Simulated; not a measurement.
Single-point calculation, with input and output: InGaP$_{2}$

InGaP$_{2}$ (R3m, 4 atoms in the cell), computed with DFT PBE, scalar-relativistic, plane waves, PAW, PAW set soft_1, no spin polarisation.

The structure derives from a Materials Project entry.

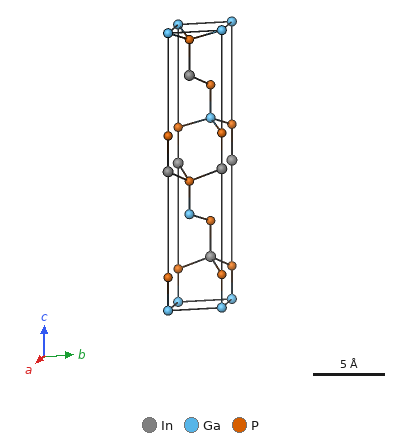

The structure (ball-and-stick view of the cell 3 times as large as that of the calculation, set on its symmetry axes, seen slightly off an axis). Near neighbours in the crystal (not all of them lie inside the picture): In has 4 P at 2.53 to 2.58 Å; Ga has 4 P at 2.38 to 2.45 Å; P has 1 Ga at 2.38 Å and 3 In at 2.53 Å; P has 3 Ga at 2.45 Å and 1 In at 2.58 Å.

The input:
```yaml
crystal:
  lattice:
    - [2.0267827833, 1.1701635855, 6.6457866037]
    - [-2.0267827833, 1.1701635855, 6.6457866037]
    - [0.0, -2.340327171, 6.6457866037]
  atoms:
    - { symbol: In, position: [0.5005267582, 0.5005267582, 0.5005267582] }
    - { symbol: Ga, position: [0.0002191806, 0.0002191806, 0.0002191806] }
    - { symbol: P, position: [0.1194915718, 0.1194915718, 0.1194915718] }
    - { symbol: P, position: [0.6297614894, 0.6297614894, 0.6297614894] }
basis:
  ecutwfc: 420
kpoints:
  mp_grid: { grid: [12, 12, 12] }
hamiltonian:
  xc: pbe
  pseudopotentials: { kind: paw, paw: { folder: soft_1 } }
scf:
  occupations: { method: gaussian, width: 0.05 }
output:
  forces: true
  stress: true
  eigenvalues: true
  write_density: true
  write_potential: true
  elf: true
  volumetric_format: npy
```

Run as:
```bash
dft run input.yaml --threads 1 --pin off --max-ram 2048MiB --backend cpu --events-out ev --progress --plain --runs-dir out
```

What the program printed:
```
basis.fft_grid_basis auto: the FFT boxes are laid along the combinations [[1, -1, 0], [0, 1, 0], [0, -1, 1]] of the cell's own vectors, 4.054, 7.046 and 4.054 Å long. The dense box has 30×48×30 points. Along the cell's own vectors, as sized, it would have 48×48×48, 2.56 times as many. Of the 6 symmetry operations that the crystal satisfies within crystal.symmetry.tolerance (time reversal apart; of a slab, those that keep its plane) the dense box along the cell's own vectors carries 6, and the one as laid loses 4 of those. basis.fft_grid_basis: typed keeps the cell's own vectors: state it where this run's energies or levels are differenced outside the engine with another run's, or held beside a run that keeps those vectors. Those combinations have planes normal to reciprocal vector 3, as the cell's own vectors have. Each planar average written beside output.write_density, output.write_potential has a row for each plane of the box: 30. The volumetric files lie along those combinations, not along the cell's own vectors: a cube or XSF file states them, and fields.json those of NumPy files.
Engine: dft, aarch64-unknown-linux-gnu
Pseudopotentials: kind: paw
Pseudopotential: In, paw, valence charge 13, recommended cutoff 420 eV (normal), [file]
Pseudopotential: Ga, paw, valence charge 13, recommended cutoff 420 eV (normal), [file]
Pseudopotential: P, paw, valence charge 5, recommended cutoff 420 eV (normal), [file]
Functional definition: PBE
  parameter kappa = 0.804
  parameter beta = 0.06672455060314922
  exchange = pbe_x(kappa = kappa, mu = beta*pi^2/3)
  correlation = pbe_c(beta = beta)
Crystal: 4 atoms, lattice volume = 94.570 Å³
Basis set: ecut = 420 eV, 1853 PW (Γ), FFT grids on a1−a2, a2, −a2+a3, exchange–correlation on 60×96×60 points (8 copies of the dense FFT grid, shifted against one another)
Bands: 22, of which v1, the nominal top of the filled ones, is band 18 counted from 1 (17 counted from 0)
Symmetry: 6 space group operations
Space group: R3m (ITA 160), of the structure as read, at distance tolerance 4.6e-5 Å
k-points: 189 of 1728 (time reversal used)
Non-local potential: In, projectors of the file, l = 0: 2, l = 1: 2, l = 2: 2, l = 3: 1
Non-local potential: Ga, projectors of the file, l = 0: 2, l = 1: 2, l = 2: 3, l = 3: 1
Non-local potential: P, projectors of the file, l = 0: 2, l = 1: 2, l = 2: 1
PAW form: soft (Blöchl's): semilocal exchange-correlation on the pseudo side does not see the compensation charge
PAW one-centre angular grid: In, 590 points (default); XC on 64 Gauss nodes
PAW one-centre angular grid: Ga, 590 points (default); XC on 64 Gauss nodes
PAW one-centre angular grid: P, 110 points (default); XC on 64 Gauss nodes
Initial density: superposition of atomic densities (chi_scale 0.1, normalization cell, long waves kept (reshape's long-wave potential 0.03 eV rms))
Initial wavefunctions: pseudopotential atomic-orbital guess
Functional: x = pbe(κ = 0.804, μ = 0.2195149727645171), c = pbe(β = 0.06672455060314922)
SCF iter   1: F=—  HF=-10893.853476 eV  |F-HF|=—  |Δ(HF+E_count)|=         —  Δρ=3.86e-2  dr2=1.55e0  ethr=3.10e-3  ⟨swp⟩=6.9  Hψ=22370  notcnv=0
preconditioner: auto → Resta (q_TF=auto, 2.323 Å⁻¹)  ε∞=4.0  [insulator: Δε(μ)=0.912 eV  Ē_g=13.220 eV  σ=0.050 eV  W_gap=1.00  n_scr=22 (ndim 8)  ℏωp=22.9 eV  f_vac=0.000  D(μ)=0.00/eV (n_scr^D=0)  ε∞_Penn≈4.0]
SCF iter   2: F=—  HF=-10893.537549 eV  |F-HF|=—  |Δ(HF+E_count)|=   3.16e-1  Δρ=2.14e-2  dr2=3.67e-1  ethr=3.10e-3  ⟨swp⟩=2.5  Hψ=7099  notcnv=0
SCF iter   3: F=—  HF=-10893.497737 eV  |F-HF|=—  |Δ(HF+E_count)|=   3.98e-2  Δρ=4.53e-3  dr2=2.29e-2  ethr=1.02e-3  ⟨swp⟩=2.9  Hψ=8218  notcnv=0
SCF iter   4: F=—  HF=-10893.495913 eV  |F-HF|=—  |Δ(HF+E_count)|=   1.82e-3  Δρ=2.32e-3  dr2=5.91e-3  ethr=6.36e-5  ⟨swp⟩=2.1  Hψ=8391  notcnv=0
SCF iter   5: F=—  HF=-10893.494826 eV  |F-HF|=—  |Δ(HF+E_count)|=   1.09e-3  Δρ=8.64e-4  dr2=7.99e-4  ethr=1.64e-5  ⟨swp⟩=2.0  Hψ=8225  notcnv=0
SCF iter   6: F=—  HF=-10893.495971 eV  |F-HF|=—  |Δ(HF+E_count)|=   1.14e-3  Δρ=2.18e-4  dr2=4.70e-5  ethr=2.22e-6  ⟨swp⟩=2.0  Hψ=5670  notcnv=0
SCF iter   7: F=—  HF=-10893.496029 eV  |F-HF|=—  |Δ(HF+E_count)|=   5.76e-5  Δρ=4.26e-5  dr2=1.30e-6  ethr=1.31e-7  ⟨swp⟩=2.0  Hψ=6613  notcnv=0
SCF iter   8: F=—  HF=-10893.496034 eV  |F-HF|=—  |Δ(HF+E_count)|=   5.26e-6  Δρ=1.18e-5  dr2=1.44e-7  ethr=3.60e-9  ⟨swp⟩=2.7  Hψ=7795  notcnv=0
SCF iter   9: F=-10893.496034 eV  HF=-10893.496034 eV  |F-HF|=6.38e-10  |Δ(HF+E_count)|=   3.22e-7  Δρ=3.86e-6  dr2=2.39e-8  ethr=2.78e-10  ⟨swp⟩=13.3  Hψ=34774  notcnv=0
SCF 1 converged in 9 iterations: F = -10893.496034 eV  dr2 = 2.39e-8
  greatest PAW one-centre occupation: 0.994 electrons in one spin orbital (limit 2), on the Ga atom at site 1 (counted from 0), in its partial waves of l = 2
SCF converged after 9 iterations
Free energy (F): -10893.496034 eV
Harris-Foulkes:  -10893.496034 eV  (|F-HF|=6.38e-10)
Internal energy: -10893.496034 eV  (E = F + TS)
E sigma→0 (E₀):  -10893.496034 eV
Fermi energy:    6.919476 eV
--- Per-component energies (eV) ---
  E_band       = -124.737285
  E_kinetic    = 465.977978
  E_local      = -3074.047160  (includes V_loc(G=0)·N_el)
  E_nonlocal   = 299.111167
  E_hartree    = 1575.727473
  E_xc         = -350.563306
  E_vxc        = -265.483253  (∫ρ·V_xc dr)
  E_paw        = -7318.549174  (= ΣΔE_a)
  E_vpaw       = -701.752137  (= ΣTr[D̂ρ^β])
  E_aug_tail   = -0.000056  (compensation charges beyond the density's cutoff)
  E_ewald      = -2491.152956
  E_smearing   = -0.000000  (= −TS)
  E_closure    = 0.000000  (closes the sum)
  Σ components = -10893.496034   (vs F -10893.496034, Δ=0.00e0)
--- Forces (eV/Å), atoms counted from 1 ---
  atom   1  In     0.00000000     0.00000000    -0.00047905
  atom   2  Ga     0.00000000    -0.00000000    -0.00114166
  atom   3  P      0.00000000    -0.00000000     0.00215377
  atom   4  P      0.00000000     0.00000000    -0.00052479
  max |Σ_I F_I| component: 8.27e-6 eV/Å
--- Stress (GPa, compression-positive) ---
        0.004673       0.000000       0.000000
        0.000000       0.004673       0.000000
        0.000000       0.000000       0.009781
  P = ⅓ Tr σ = 0.0064 GPa (0.064 kbar)
--- Band table (eV; the first three rows and the last of 189) ---
  k-point 0: bands = ["-8.0420", "-7.9852", "-7.9852", "-7.9273", "-7.9273", "-7.5583", "-7.5017", "-7.5017", "-7.3633", "-7.3633", "-5.1476", "-3.3650", "0.5627", "5.4870", "5.4870", "6.4503", "6.6512", "6.6512", "7.1845", "8.2586", "10.4577", "10.4577"]
  k-point 1: bands = ["-8.0414", "-7.9873", "-7.9835", "-7.9280", "-7.9271", "-7.5603", "-7.5031", "-7.4971", "-7.3659", "-7.3628", "-5.0740", "-3.3161", "0.6072", "4.9131", "5.4005", "5.8801", "6.3850", "6.4996", "7.8639", "8.7001", "10.3432", "10.6784"]
  k-point 2: bands = ["-8.0400", "-7.9928", "-7.9789", "-7.9301", "-7.9263", "-7.5718", "-7.5004", "-7.4851", "-7.3728", "-7.3609", "-4.8581", "-3.1786", "0.7174", "3.9641", "4.7851", "5.1869", "6.0724", "6.1417", "8.5927", "9.3257", "10.1652", "11.0251"]
  k-point 188: bands = ["-8.0399", "-7.9845", "-7.9845", "-7.9267", "-7.9267", "-7.5640", "-7.5028", "-7.5028", "-7.3637", "-7.3637", "-4.6095", "-4.2972", "2.7678", "3.0961", "5.6948", "5.6948", "6.2836", "6.2836", "7.7880", "8.9879", "10.9270", "10.9270"]
```

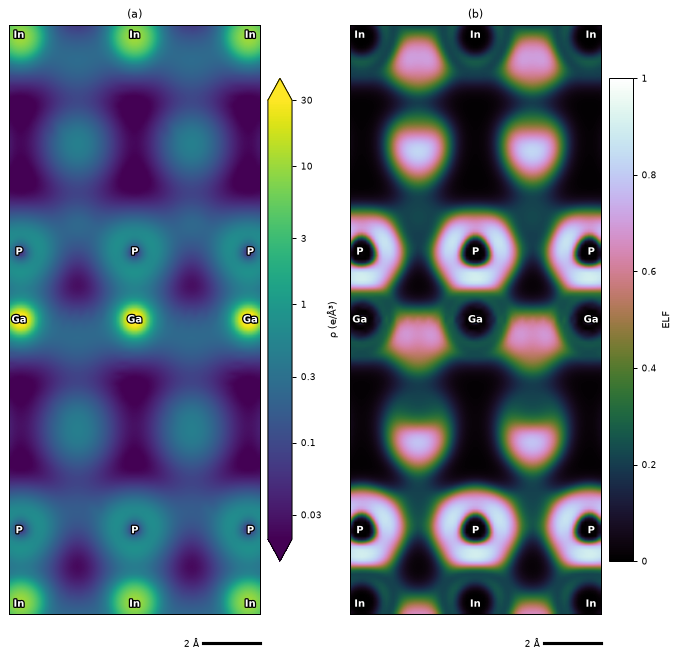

(a) valence charge density (pseudo); (b) ELF on the (100) plane of the conventional cell. The section cuts through In, Ga and P sites. Ga–P (2.38 Å): the density is about 0.53 e/Å³ at the midpoint; the ELF peaks at about 0.90 between the atoms (a shared electron pair). In–P (2.58 Å): ρ at the midpoint is about 0.43 e/Å³; the ELF is about 0.55 at the midpoint. Away from the nuclei the density in this plane falls to 0.01 e/Å³ at its lowest. The fields are those of the smooth PAW valence density.

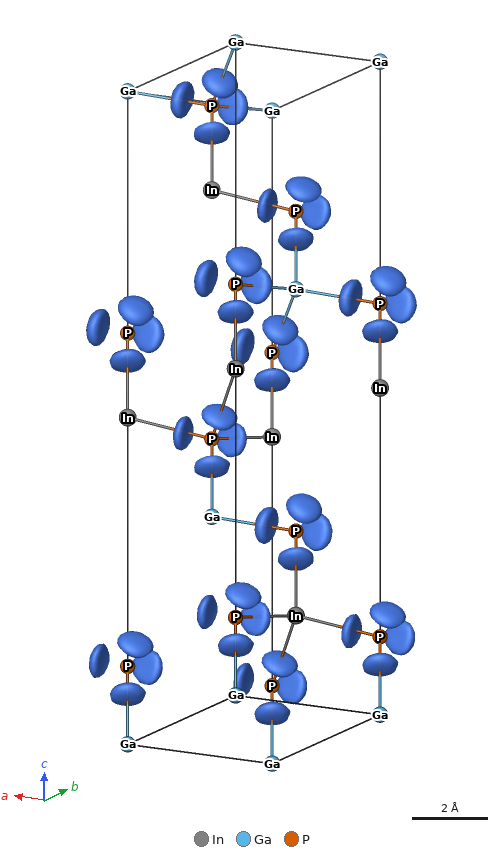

Isosurface of the ELF at 0.85 (blue), seen at an oblique angle. Core shells and regions of very low density are left out. Sticks mark near contacts. The outline is the cell set on symmetry axes. Values along the shortest contacts: In–P (2.53 Å): the ELF is about 0.55 at the midpoint.

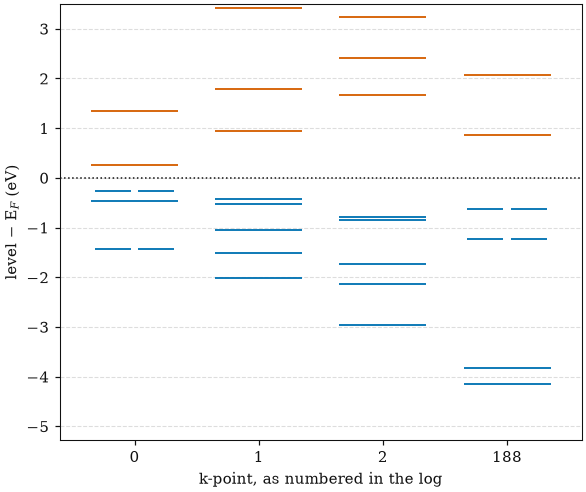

Kohn–Sham levels near the Fermi level (dotted) at the few k-points that the log prints; levels within 0.02 eV of each other stand side by side. Among these points the highest filled and lowest empty levels are 0.53 eV apart, which is the gap on the mesh.

Summary:

```csv
quantity,value
outcome,converged
space group (tolerance 0.01 Å),R3m (160)
electrons treated,36
free energy,−10893.4960 eV
Fermi energy,6.919 eV
gap on the k-point mesh,0.53 eV
pressure,0.01 GPa
largest force (length of the vector),0.002 eV/Å
hardware,"1 thread of Arm Neoverse N1, 98 GiB of memory available, shared host"
wall time,1.7 min
peak memory,0.55 GiB
```
